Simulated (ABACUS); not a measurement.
# Band-structure run of NiS (part 1 of 2)

NiS (4 atoms in the cell), computed with Kohn-Sham DFT of a periodic cell, r2SCAN, SG15 ONCV 1.2 PBE, spin-polarised (ABACUS 3.10.1).

The structure derives from an entry of the Crystallography Open Database. It belongs to a series of runs on one base structure; here: bands on the converged density.

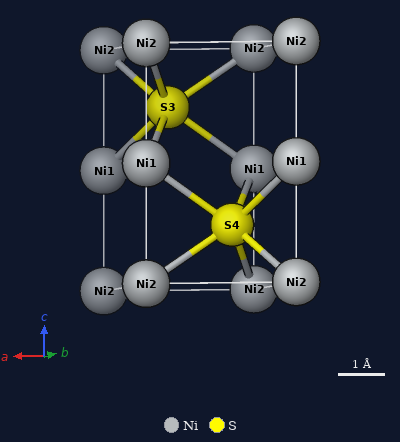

Figure 1. The structure (ball-and-stick view of the cell of the calculation, seen at an oblique angle; atoms are numbered from 1 in the order of the input). An atom can appear more than once, as a periodic image.

Input:
```
INPUT_PARAMETERS
suffix              NiS
calculation         nscf
basis_type          pw
pseudo_dir          ./
symmetry            -1
dft_functional      MGGA_X_R2SCAN+MGGA_C_R2SCAN
ecutwfc             113.0
pseudo_rcut         7
nspin               2
nbands              36
ks_solver           dav
smearing_method     fd
smearing_sigma      0.00367493
scf_thr             1e-08
scf_nmax            100
mixing_type         broyden
mixing_beta         0.4
mixing_tau          1
init_chg            file
pw_diag_thr         1e-07
out_band            1
kpar                4
```

File STRU:
```
ATOMIC_SPECIES
Ni 58.6934 Ni_ONCV_PBE-1.2.upf
S 32.0600 S_ONCV_PBE-1.2.upf

LATTICE_CONSTANT
1.8897261246

LATTICE_VECTORS
3.4250000000 0.0000000000 0.0000000000
-1.7125000000 2.9661370080 0.0000000000
0.0000000000 0.0000000000 5.3400000000

ATOMIC_POSITIONS
Direct

Ni
0.0
2
0.0000000000 0.0000000000 0.5000000000 1 1 1 mag 1
0.0000000000 0.0000000000 0.0000000000 1 1 1 mag 1

S
0.0
2
0.6666666667 0.3333333333 0.7500000000 1 1 1 mag 0
0.3333333333 0.6666666667 0.2500000000 1 1 1 mag 0
```

File KPT:
```
K_POINTS
12
Line
0.00000000 0.00000000 0.00000000 10 // G
0.50000000 0.00000000 0.00000000 10 // M
0.33333333 0.33333333 0.00000000 10 // K
0.00000000 0.00000000 0.00000000 10 // G
0.00000000 0.00000000 0.50000000 10 // A
0.50000000 0.00000000 0.50000000 10 // L
0.33333333 0.33333333 0.50000000 10 // H
0.00000000 0.00000000 0.50000000 1 // A
0.50000000 0.00000000 0.50000000 10 // L
0.50000000 0.00000000 0.00000000 1 // M
0.33333333 0.33333333 0.00000000 10 // K
0.33333333 0.33333333 0.50000000 1 // H
```

Launch command:
```bash
OMP_NUM_THREADS=1 mpirun -np 4 abacus > log
```

Log:
```
ABACUS v3.10.1

               Atomic-orbital Based Ab-initio Computation at UStc

 ------------------------------------------------------------------------------------

 READING GENERAL INFORMATION
                           global_out_dir = OUT.NiS/
                           global_in_card = INPUT
                               pseudo_dir = ./
                              orbital_dir =
                                    DSIZE = 4
                                    GSIZE = 1

 READING UNITCELL INFORMATION
                                    ntype = 2
                  lattice constant (Bohr) = 1.88973
              lattice constant (Angstrom) = 1

 READING ATOM TYPE 1
                               atom label = Ni
                      L=0, number of zeta = 1
                      L=1, number of zeta = 1
                      L=2, number of zeta = 1
             number of atom for this type = 2
               magnetization of element 1 = 1

 READING ATOM TYPE 2
                               atom label = S
                      L=0, number of zeta = 1
                      L=1, number of zeta = 1
                      L=2, number of zeta = 1
             number of atom for this type = 2
               magnetization of element 2 = 0

                        TOTAL ATOM NUMBER = 4
DIRECT COORDINATES
    atom                   x                   y                   z     mag                  vx                  vy                  vz
taud_Ni1            0.0000000000        0.0000000000        0.5000000000  1.0000        0.0000000000        0.0000000000        0.0000000000
taud_Ni2            0.0000000000        0.0000000000        0.0000000000  1.0000        0.0000000000        0.0000000000        0.0000000000
taud_S1            0.6666666667        0.3333333333        0.7500000000  0.0000        0.0000000000        0.0000000000        0.0000000000
taud_S2            0.3333333333        0.6666666667        0.2500000000  0.0000        0.0000000000        0.0000000000        0.0000000000

                          Volume (Bohr^3) = 366.091
                             Volume (A^3) = 54.2491

 Lattice vectors: (Cartesian coordinate: in unit of a_0)
               +3.425                  +0                  +0
              -1.7125            +2.96614                  +0
                   +0                  +0               +5.34
 Reciprocal vectors: (Cartesian coordinate: in unit of 2 pi/a_0)
            +0.291971           +0.168569                  -0
                   -0           +0.337139                  -0
                   +0                  -0           +0.187266
 The esolver type has been set to : ksdft_pw

                PAO radial cut off (Bohr) = 7

 Read in pseudopotential file is Ni_ONCV_PBE-1.2.upf
                     pseudopotential type = NC
          exchange-correlation functional = PBE
                 nonlocal core correction = 0
                        valence electrons = 18
                                     lmax = 2
                           number of zeta = 0
                     number of projectors = 6
                           L of projector = 0
                           L of projector = 0
                           L of projector = 1
                           L of projector = 1
                           L of projector = 2
                           L of projector = 2
 XC functional updated to : MGGA_X_R2SCAN+MGGA_C_R2SCAN
          exchange-correlation functional = MGGA_X_R2SCAN+MGGA_C_R2SCAN
                PAO radial cut off (Bohr) = 7

 Read in pseudopotential file is S_ONCV_PBE-1.2.upf
                     pseudopotential type = NC
          exchange-correlation functional = PBE
                 nonlocal core correction = 0
                        valence electrons = 6
                                     lmax = 1
                           number of zeta = 0
                     number of projectors = 4
                           L of projector = 0
                           L of projector = 0
                           L of projector = 1
                           L of projector = 1
 XC functional updated to : MGGA_X_R2SCAN+MGGA_C_R2SCAN
          exchange-correlation functional = MGGA_X_R2SCAN+MGGA_C_R2SCAN
     initial pseudo atomic orbital number = 0
 The readin total magnetization is 2

 SETUP THE ELECTRONS NUMBER
            electron number of element Ni = 18
      total electron number of element Ni = 36
             electron number of element S = 6
       total electron number of element S = 12
            AUTOSET number of electrons:  = 48
                           occupied bands = 24
                                   NBANDS = 36
                                   NLOCAL = 36

%%%%%%%%%%%%%%%%%%%%%%%%%%%%%%%%%%%%%%%%%%%%%%%%%%%%%%%%%%%%%%%%%%%%%%%%%%%%%%%%%%%%%%%%%%%%%%%%%%%%%%%%%%
 Warning: the number of valence electrons in pseudopotential > 10 for Ni: [Ar] 3d8 4s2
 Pseudopotentials with additional electrons can yield (more) accurate outcomes, but may be less efficient.
 If you're confident that your chosen pseudopotential is appropriate, you can safely ignore this warning.
%%%%%%%%%%%%%%%%%%%%%%%%%%%%%%%%%%%%%%%%%%%%%%%%%%%%%%%%%%%%%%%%%%%%%%%%%%%%%%%%%%%%%%%%%%%%%%%%%%%%%%%%%%

 SETUP THE PLANE WAVE BASIS
 energy cutoff for charge/potential (unit:Ry) = 452
            fft grid for charge/potential = [ 45, 45, 72 ]
                        fft grid division = [ 1, 1, 1 ]
        big fft grid for charge/potential = [ 45, 45, 72 ]
                                     nbxx = 145800
                                     nrxx = 145800

 SETUP PLANE WAVES FOR CHARGE/POTENTIAL
                    number of plane waves = 59373
                         number of sticks = 1285

 PARALLEL PW FOR CHARGE/POTENTIAL
     PROC   COLUMNS(POT)             PW
        1           1285          59373
 --------------- sum -------------------
        1           1285          59373
                            number of |g| = 2682
                                  max |g| = 40.8802
                                  min |g| = 0

----------- Double Check Mixing Parameters Begin ------------
mixing_type: broyden
mixing_beta: 0.4
mixing_gg0: 1
mixing_gg0_min: 0.1
mixing_beta_mag: 1.6
mixing_gg0_mag: 0
mixing_ndim: 8
----------- Double Check Mixing Parameters End ------------

 SETUP K-POINTS
                                    nspin = 2
                                   nkstot = 93
K-POINTS DIRECT COORDINATES
 KPOINTS    DIRECT_X    DIRECT_Y    DIRECT_Z  WEIGHT
       1  0.00000000  0.00000000  0.00000000  1.0000
       2  0.05000000  0.00000000  0.00000000  1.0000
       3  0.10000000  0.00000000  0.00000000  1.0000
       4  0.15000000  0.00000000  0.00000000  1.0000
       5  0.20000000  0.00000000  0.00000000  1.0000
       6  0.25000000  0.00000000  0.00000000  1.0000
       7  0.30000000  0.00000000  0.00000000  1.0000
       8  0.35000000  0.00000000  0.00000000  1.0000
       9  0.40000000  0.00000000  0.00000000  1.0000
      10  0.45000000  0.00000000  0.00000000  1.0000
      11  0.50000000  0.00000000  0.00000000  1.0000
      12  0.48333333  0.03333333  0.00000000  1.0000
      13  0.46666667  0.06666667  0.00000000  1.0000
      14  0.45000000  0.10000000  0.00000000  1.0000
      15  0.43333333  0.13333333  0.00000000  1.0000
      16  0.41666666  0.16666666  0.00000000  1.0000
      17  0.40000000  0.20000000  0.00000000  1.0000
      18  0.38333333  0.23333333  0.00000000  1.0000
      19  0.36666666  0.26666666  0.00000000  1.0000
      20  0.35000000  0.30000000  0.00000000  1.0000
      21  0.33333333  0.33333333  0.00000000  1.0000
      22  0.30000000  0.30000000  0.00000000  1.0000
      23  0.26666666  0.26666666  0.00000000  1.0000
      24  0.23333333  0.23333333  0.00000000  1.0000
      25  0.20000000  0.20000000  0.00000000  1.0000
      26  0.16666666  0.16666666  0.00000000  1.0000
      27  0.13333333  0.13333333  0.00000000  1.0000
      28  0.10000000  0.10000000  0.00000000  1.0000
      29  0.06666667  0.06666667  0.00000000  1.0000
      30  0.03333333  0.03333333  0.00000000  1.0000
[... 63 further k points ...]

           k-point number in this process = 24
       minimum distributed K point number = 23
                             nks(nspin=2) = 48
                          nkstot(nspin=2) = 186

[... K-POINTS CARTESIAN COORDINATES: 48 rows ...]

[... K-POINTS DIRECT COORDINATES: 48 rows ...]

 SETUP PLANE WAVES FOR WAVE FUNCTIONS
     energy cutoff for wavefunc (unit:Ry) = 113
              fft grid for wave functions = [ 45, 45, 72 ]
                    number of plane waves = 8923
                         number of sticks = 367

 PARALLEL PW FOR WAVE FUNCTIONS
     PROC   COLUMNS(POT)             PW
        1            367           8923
 --------------- sum -------------------
        1            367           8923

 SETUP NONLOCAL PSEUDOPOTENTIALS IN PLANE WAVE BASIS
 Ni non-local projectors:
 projector 1 L=0
 projector 2 L=0
 projector 3 L=1
 projector 4 L=1
 projector 5 L=2
 projector 6 L=2
 S non-local projectors:
 projector 1 L=0
 projector 2 L=0
 projector 3 L=1
 projector 4 L=1
      TOTAL NUMBER OF NONLOCAL PROJECTORS = 52

 Init Non-Local PseudoPotential table :
 Init Non-Local-Pseudopotential done.

                                     npwx = 7451

 -------------------------------------------
 NONSELF-CONSISTENT
 -------------------------------------------
                                 init_chg = file
 try to read charge from file
 Read in the charge density: OUT.NiS//NiS-CHARGE-DENSITY.restart
 try to read kinetic energy density from file
 Read in the kinetic energy density: OUT.NiS//NiS-TAU-DENSITY.restart

 PW ALGORITHM --------------- ION=   1  ELEC=   1--------------------------------

 k(1/186) Iter steps (avg)=17 threshold=1e-07

 k(2/186) Iter steps (avg)=18 threshold=1e-07

 k(3/186) Iter steps (avg)=16 threshold=1e-07

 k(4/186) Iter steps (avg)=15 threshold=1e-07
 k(5/186) Iter steps (avg)=16 threshold=1e-07

 k(6/186) Iter steps (avg)=15 threshold=1e-07
 k(7/186) Iter steps (avg)=15 threshold=1e-07
 k(8/186) Iter steps (avg)=17 threshold=1e-07

 k(9/186) Iter steps (avg)=16 threshold=1e-07

 k(10/186) Iter steps (avg)=21 threshold=1e-07
 k(11/186) Iter steps (avg)=22 threshold=1e-07
 k(12/186) Iter steps (avg)=22 threshold=1e-07
 k(13/186) Iter steps (avg)=52 threshold=1e-07
 k(14/186) Iter steps (avg)=22 threshold=1e-07
 k(15/186) Iter steps (avg)=19 threshold=1e-07
```
